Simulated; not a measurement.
# Which axis? Three views of KCaF₃

KCaF₃, trigonal, space group R3̄c (No. 167); a = 6.192 Å and c = 14.978 Å. The picture shows the structure after relaxing cell and atoms with PBEsol.

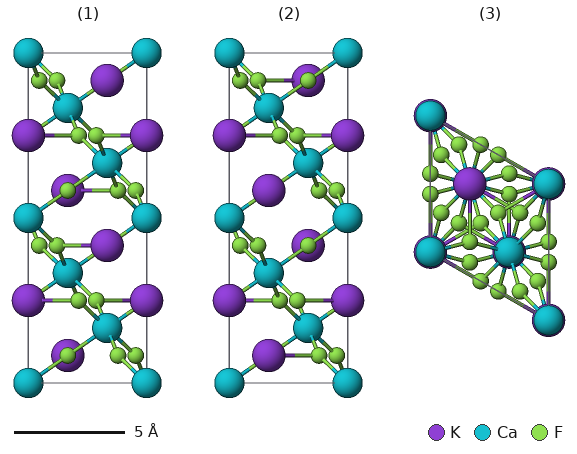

## Exercises

1. Which panel looks down c?

## Answers

1. Panel (3). Down c the outline of a hexagonal cell is a rhombus with angles of 60° and 120°, 6.19 Å on a side. The other two show rectangles of 5.36 by 14.98 Å, since a and b make an angle of 120° and so one of them is seen foreshortened.

Atoms that lie behind one another merge in such a view: the 50 balls drawn show at 30 places down a, 30 places down b and 28 places down c.

The run says nothing on whether this crystal structure is the stable one.

The run (cell relaxation, PBEsol, KCaF3, 10 atoms, k-mesh 6×6×6, cutoff 420 eV) took 11 s on 4 threads of Arm Neoverse V1, shared host.
